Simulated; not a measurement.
# AlH5NP: a spread of methods and bases

How do the results and run time of AlH5NP respond when the settings are drawn wide?

Method: the settings change from run to run; program: unnamed code, Gaussian basis.

1 further run of the same task is left out (it didn't finish).

### 1 The geometry

The structure was relaxed beforehand with PBE0-D4 in a triple-zeta def2 set.

SMILES `N[PH][AlH2]`, 8 atoms, charge 0, spin multiplicity 1.

Atoms are counted from 1 here; the program's logs count them from 0.

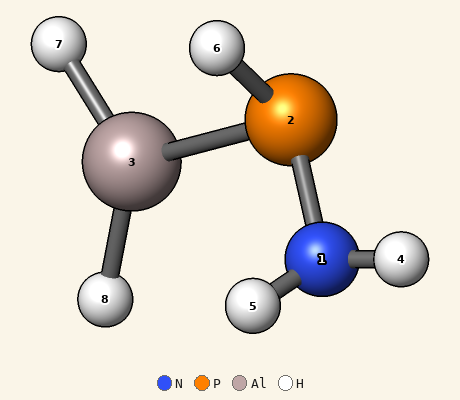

The geometry (nitrogen blue, phosphorus orange, aluminium light grey, hydrogen white); atoms are numbered from 1 in the order of the file.

### 2 PBE-QIDH/def2-mTZVP

Set apart from the defaults: atoms shaken by 0.15 Å, high accuracy.

The input, in.yaml:

```yaml
crystal:
  periodic: [false, false, false]
  atoms:
    - {symbol: N, position_ang: [-1.000205, 0.624660, -0.584315]}
    - {symbol: P, position_ang: [-0.524865, 0.545041, 0.665586]}
    - {symbol: Al, position_ang: [1.296559, -0.884454, 0.313213]}
    - {symbol: H, position_ang: [-2.350021, 0.914026, -0.558251]}
    - {symbol: H, position_ang: [-1.209813, 0.805729, -1.633458]}
    - {symbol: H, position_ang: [0.536974, 1.797787, 0.675132]}
    - {symbol: H, position_ang: [2.358699, -0.985817, 1.302029]}
    - {symbol: H, position_ang: [1.267575, -2.193759, -0.658914]}
basis:
  gaussian: {orbitals: def2-mTZVP}
hamiltonian: {xc: {name: PBE-QIDH}}
accuracy: high
output: {forces: true}
```

The run is started by

```bash
> dft run in.yaml --threads 2 --pin off --events-out ev --progress --plain --max-ram 4352MiB
```

The program printed, shortened:

```text
Functional definition: PBE-QIDH
  name "PBE-QIDH"
  cite "Brémond, Sancho-García, Pérez-Jiménez & Adamo, J. Chem. Phys. 141, 031101 (2014) doi:10.1063/1.4890314"
  cite "Perdew, Burke & Ernzerhof, Phys. Rev. Lett. 77, 3865 (1996) doi:10.1103/PhysRevLett.77.3865"
[...]
1596 factors; integrals over basis functions are off by at most 3.8e-9 eV
[...]
mean field -17432.17512459 eV, -640.6206198758 hartree, gradient 7.8e-8 eV, S^2 0.000000; 0 other end points of the search recorded, 0 dependent functions left out
11 core orbitals not correlated: weight in the atoms' cores, before any rotation towards them, 1.000 or more for the frozen orbitals, at most 0.000 for the correlated occupied ones
reference -17432.17512585 eV, -640.6206199222 hartree; 9, 9 occupied and 58, 58 virtual orbitals, 1596 factors
second order -10.83844714 eV of doubles, -0.00000000 eV of singles
[...]
Total energy: -17435.78794156 eV, -640.7533884508 hartree
Atom 0 at    -1.000205     0.624660    -0.584315 Å, force   -18.053233     3.066791   -26.884029 eV/Å
Atom 1 at    -0.524865     0.545041     0.665586 Å, force    12.924786    -0.042783    22.572341 eV/Å
Atom 2 at     1.296559    -0.884454     0.313213 Å, force    -1.605183    -0.960298    -0.917297 eV/Å
Atom 3 at    -2.350021     0.914026    -0.558251 Å, force     3.427624    -0.667726     0.283135 eV/Å
Atom 4 at    -1.209813     0.805729    -1.633458 Å, force     2.748454    -0.924168     2.677357 eV/Å
Atom 5 at     0.536974     1.797787     0.675132 Å, force    -1.172411    -1.252319     0.765977 eV/Å
Atom 6 at     2.358699    -0.985817     1.302029 Å, force     1.873022     0.165077     1.579017 eV/Å
Atom 7 at     1.267575    -2.193759    -0.658914 Å, force    -0.143058     0.615426    -0.076501 eV/Å
Dipole moment:    -0.350815     0.192590    -0.592919 e Å
```

Run time: 11 s. Hardware: 2 threads of Arm Neoverse V2, shared host; peak memory 0.25 GiB.

Largest force 32.528 eV/Å, dipole 3.44 D.

### 3 r2SCAN50/cc-pVTZ-DK

Set apart from the defaults: multiplicity 3, a grid of angular degree 23, D3(BJ) dispersion.

The input, in.yaml:

```yaml
crystal:
  periodic: [false, false, false]
  atoms:
    - {symbol: N, position_ang: [-1.416614, 0.411980, -0.638647]}
    - {symbol: P, position_ang: [-0.421636, 0.569564, 0.743316]}
    - {symbol: Al, position_ang: [1.242160, -1.020539, 0.493617]}
    - {symbol: H, position_ang: [-2.287146, 0.916824, -0.581285]}
    - {symbol: H, position_ang: [-1.011738, 0.490681, -1.557611]}
    - {symbol: H, position_ang: [0.410961, 1.712325, 0.519013]}
    - {symbol: H, position_ang: [2.521720, -0.857939, 1.419834]}
    - {symbol: H, position_ang: [1.054393, -2.280098, -0.454036]}
basis:
  gaussian: {orbitals: cc-pVTZ-DK, final_grid: {core_spheres: 8, valence_spheres: 7, degree: 23}}
magnetization: {spin_polarized: true, initial_magnetization: 2}
hamiltonian: {xc: {name: r2SCAN50}, dispersion: d3bj}
output: {forces: true}
```

Same command.

The program printed, shortened:

```text
Warning: the engine holds no damping parameters fitted to this dispersion correction and functional, so the run takes those fitted to r2scan50 beside the three-body term, which d3bj leaves out (hamiltonian.dispersion, under Limitations)
Functional definition: r2SCAN50
  name "r2SCAN50"
  cite "Bursch, Neugebauer, Ehlert & Grimme, J. Chem. Phys. 156, 134105 (2022) doi:10.1063/5.0086040"
  cite "Furness, Kaplan, Ning, Perdew & Sun, J. Phys. Chem. Lett. 11, 8208 (2020) doi:10.1021/acs.jpclett.0c02405"
  cite "Furness, Kaplan, Ning, Perdew & Sun, J. Phys. Chem. Lett. 11, 9248 (2020) doi:10.1021/acs.jpclett.0c03077"
  parent r2scan
[...]
1126 factors; their error is unknown
[...]
mean field -17486.55191643 eV, -642.6189301183 hartree, gradient 6.6e-5 eV, S^2 2.013615; 2 other end points of the search recorded, 0 dependent functions left out
[...]
reference -17486.55192720 eV, -642.6189305140 hartree; 21, 19 occupied and 147, 149 virtual orbitals, 1126 factors
Total energy: -17486.60754445 eV, -642.6209744101 hartree
Relativity: scalar
Atom 0 at    -1.416614     0.411980    -0.638647 Å, force    -0.110799     0.347398     0.853624 eV/Å
Atom 1 at    -0.421636     0.569564     0.743316 Å, force    -0.549569     0.458263    -1.559763 eV/Å
Atom 2 at     1.242160    -1.020539     0.493617 Å, force     1.501899    -1.406571    -0.224147 eV/Å
Atom 3 at    -2.287146     0.916824    -0.581285 Å, force     0.204407    -0.173476    -0.042145 eV/Å
Atom 4 at    -1.011738     0.490681    -1.557611 Å, force     0.249165     0.060803     0.316460 eV/Å
Atom 5 at     0.410961     1.712325     0.519013 Å, force    -0.455754     0.175164     0.403359 eV/Å
Atom 6 at     2.521720    -0.857939     1.419834 Å, force    -0.321796     0.375928     0.040853 eV/Å
Atom 7 at     1.054393    -2.280098    -0.454036 Å, force    -0.517553     0.162492     0.211758 eV/Å
Dipole moment:    -0.819002     0.836430    -0.107965 e Å
```

Wall time 9 s (2 threads of Arm Neoverse V2, shared host); peak memory 0.41 GiB.

Largest force 2.070 eV/Å, dipole 5.65 D, ⟨S²⟩ 2.014.

### 4 B3LYP/def2-SVP

Set apart from the defaults: the search for lower states set to off.

Edit in.yaml of step 3 so:

```diff
@@ -12,5 +12,5 @@
 basis:
-  gaussian: {orbitals: cc-pVTZ-DK, final_grid: {core_spheres: 8, valence_spheres: 7, degree: 23}}
-magnetization: {spin_polarized: true, initial_magnetization: 2}
-hamiltonian: {xc: {name: r2SCAN50}, dispersion: d3bj}
+  gaussian: {orbitals: def2-SVP}
+hamiltonian: {xc: {name: B3LYP}}
+scf: {lower_state_search: off}
 output: {forces: true}
```

Same command.

The program printed, shortened:

```text
Functional definition: B3LYP
  name "B3LYP"
  cite "Stephens, Devlin, Chabalowski & Frisch, J. Phys. Chem. 98, 11623 (1994) doi:10.1021/j100096a001"
  cite "Becke, Phys. Rev. A 38, 3098 (1988) doi:10.1103/PhysRevA.38.3098"
  cite "Lee, Yang & Parr, Phys. Rev. B 37, 785 (1988) doi:10.1103/PhysRevB.37.785"
  cite "Vosko, Wilk & Nusair, Can. J. Phys. 58, 1200 (1980) doi:10.1139/p80-159"
[...]
721 factors; integrals over basis functions are off by at most 1.2e-3 eV
[...]
mean field -17451.66963825 eV, -641.3370300393 hartree, gradient 8.1e-6 eV, S^2 0.000000; 0 other end points of the search recorded, 0 dependent functions left out
[...]
reference -17451.66989580 eV, -641.3370395038 hartree; 20, 20 occupied and 55, 55 virtual orbitals, 721 factors
Total energy: -17451.66989580 eV, -641.3370395038 hartree
Atom 0 at    -1.416614     0.411980    -0.638647 Å, force    -0.085746    -0.256020    -0.046196 eV/Å
Atom 1 at    -0.421636     0.569564     0.743316 Å, force     0.108221    -0.041602     0.445623 eV/Å
Atom 2 at     1.242160    -1.020539     0.493617 Å, force     0.066047    -0.094897    -0.016250 eV/Å
Atom 3 at    -2.287146     0.916824    -0.581285 Å, force    -0.346286     0.156320    -0.018000 eV/Å
Atom 4 at    -1.011738     0.490681    -1.557611 Å, force     0.096853     0.041248    -0.383166 eV/Å
Atom 5 at     0.410961     1.712325     0.519013 Å, force     0.143825     0.226195     0.008998 eV/Å
Atom 6 at     2.521720    -0.857939     1.419834 Å, force     0.007500    -0.011019    -0.000135 eV/Å
Atom 7 at     1.054393    -2.280098    -0.454036 Å, force     0.009586    -0.020224     0.009128 eV/Å
Dipole moment:    -0.055845     0.217305    -0.309932 e Å
Checks for a lower state left out: stability, starts, cluster_reference, orbital_swaps, neighbouring_geometries, increment
```

Wall time 0.95 s (2 threads of Arm Neoverse V2, shared host).

Largest force 0.460 eV/Å, dipole 1.84 D.

### 5 wB97/aug-pcseg-2

Options: atoms shaken by 0.15 Å, high accuracy, the search for lower states set to off.

The input, in.yaml:

```yaml
crystal:
  periodic: [false, false, false]
  atoms:
    - {symbol: N, position_ang: [-1.382878, 0.402033, -0.560838]}
    - {symbol: P, position_ang: [-0.426913, 0.465437, 0.847505]}
    - {symbol: Al, position_ang: [0.806390, -0.901318, 0.737099]}
    - {symbol: H, position_ang: [-2.245359, 0.887368, -0.566619]}
    - {symbol: H, position_ang: [-1.328467, 0.321151, -1.542802]}
    - {symbol: H, position_ang: [0.199017, 1.584251, 0.572714]}
    - {symbol: H, position_ang: [2.586201, -0.712692, 1.205445]}
    - {symbol: H, position_ang: [0.927657, -2.419608, -0.533366]}
basis:
  gaussian: {orbitals: aug-pcseg-2}
hamiltonian: {xc: {name: wB97}}
accuracy: high
scf: {lower_state_search: off}
output: {forces: true}
```

Launched as before.

The program printed, shortened:

```text
Functional definition: wB97
  name "wB97"
  cite "Chai & Head-Gordon, J. Chem. Phys. 128, 084106 (2008) doi:10.1063/1.2834918"
  cite "Becke, J. Chem. Phys. 107, 8554 (1997) doi:10.1063/1.475007"
[...]
  # The coefficients of nought are those of the uniform gas.
[...]
      + integral(e_c_pw_opposite_spin*poly(b97_u_opposite, 1, cos1, cos2, cos3, cos4))
[...]
4073 factors; integrals over basis functions are off by at most 3.7e-9 eV
1121 factors; integrals over basis functions are off by at most 1.6e-9 eV
[...]
mean field -17453.48355485 eV, -641.4036902448 hartree, gradient 8.1e-8 eV, S^2 0.000000; 0 other end points of the search recorded, 0 dependent functions left out
[...]
reference -17453.48355224 eV, -641.4036901488 hartree; 20, 20 occupied and 241, 241 virtual orbitals, 4073 factors
Total energy: -17453.48355224 eV, -641.4036901488 hartree
Atom 0 at    -1.382878     0.402033    -0.560838 Å, force    -1.791673     0.004155     0.399767 eV/Å
Atom 1 at    -0.426913     0.465437     0.847505 Å, force    -9.804886     7.177623    -0.176555 eV/Å
Atom 2 at     0.806390    -0.901318     0.737099 Å, force    11.462459   -10.777603    -2.670136 eV/Å
Atom 3 at    -2.245359     0.887368    -0.566619 Å, force    -1.012236     0.445415     1.314066 eV/Å
Atom 4 at    -1.328467     0.321151    -1.542802 Å, force     2.096784    -0.856048    -0.875376 eV/Å
Atom 5 at     0.199017     1.584251     0.572714 Å, force     1.910852     2.252387     0.235392 eV/Å
Atom 6 at     2.586201    -0.712692     1.205445 Å, force    -2.232652    -0.091720    -0.031409 eV/Å
Atom 7 at     0.927657    -2.419608    -0.533366 Å, force    -0.628648     1.845791     1.804252 eV/Å
Dipole moment:    -0.492776     0.420519    -0.051851 e Å
Checks for a lower state left out: stability, starts, cluster_reference, orbital_swaps, neighbouring_geometries, increment
```

Wall time 57 s (2 threads of Arm Neoverse V2, shared host); peak memory 1.8 GiB.

Largest force 15.959 eV/Å, dipole 3.12 D.

### 6 SVWN5/ANO-RCC-VTZP

Set apart from the defaults: atoms shaken by 0.08 Å, density fitting with def2-universal-jkfit, high accuracy.

The input, in.yaml:

```yaml
crystal:
  periodic: [false, false, false]
  atoms:
    - {symbol: N, position_ang: [-1.430101, 0.396245, -0.873623]}
    - {symbol: P, position_ang: [-0.514533, 0.525515, 0.792214]}
    - {symbol: Al, position_ang: [1.276704, -1.017185, 0.356511]}
    - {symbol: H, position_ang: [-2.153189, 0.900000, -0.774504]}
    - {symbol: H, position_ang: [-1.075011, 0.512142, -1.619354]}
    - {symbol: H, position_ang: [0.557934, 1.868877, 0.620500]}
    - {symbol: H, position_ang: [2.458321, -0.936315, 1.416567]}
    - {symbol: H, position_ang: [1.120815, -2.308403, -0.186167]}
basis:
  gaussian: {orbitals: ANO-RCC-VTZP, fitting: {mean_field: def2-universal-jkfit}}
hamiltonian: {xc: {name: SVWN5}}
accuracy: high
```

Same command.

The program printed:

```text
Functional definition: SVWN5
  name "SVWN5"
  cite "Dirac, Proc. Camb. Phil. Soc. 26, 376 (1930) doi:10.1017/S0305004100016108"
  cite "Slater, Phys. Rev. 81, 385 (1951) doi:10.1103/PhysRev.81.385"
  cite "Vosko, Wilk & Nusair, Can. J. Phys. 58, 1200 (1980) doi:10.1139/p80-159"
  exchange = slater_x
  correlation = vwn5_c
423 factors; integrals over basis functions are off by at most 9.9e-1 eV
mean field evaluation 1: about -17400.9160 eV, gradient 8.3e1 eV
mean field evaluation 2: about -17314.7315 eV, gradient 1.5e2 eV
mean field evaluation 4: about -17413.1589 eV, gradient 1.8e1 eV
mean field evaluation 8: about -17414.1317 eV, gradient 1.5e-1 eV
mean field evaluation 16: about -17414.1312 eV, gradient 4.2e-5 eV
mean field -17414.13121145 eV, -639.9575182986 hartree, gradient 3.8e-8 eV, S^2 0.000000; 0 other end points of the search recorded, 0 dependent functions left out
reference -17414.13121842 eV, -639.9575185550 hartree; 20, 20 occupied and 148, 148 virtual orbitals, 423 factors
Total energy: -17414.13121842 eV, -639.9575185550 hartree
Relativity: scalar
```

It took 3.5 s on 2 threads of Arm Neoverse V2, shared host.

[end of part 1 of 2]
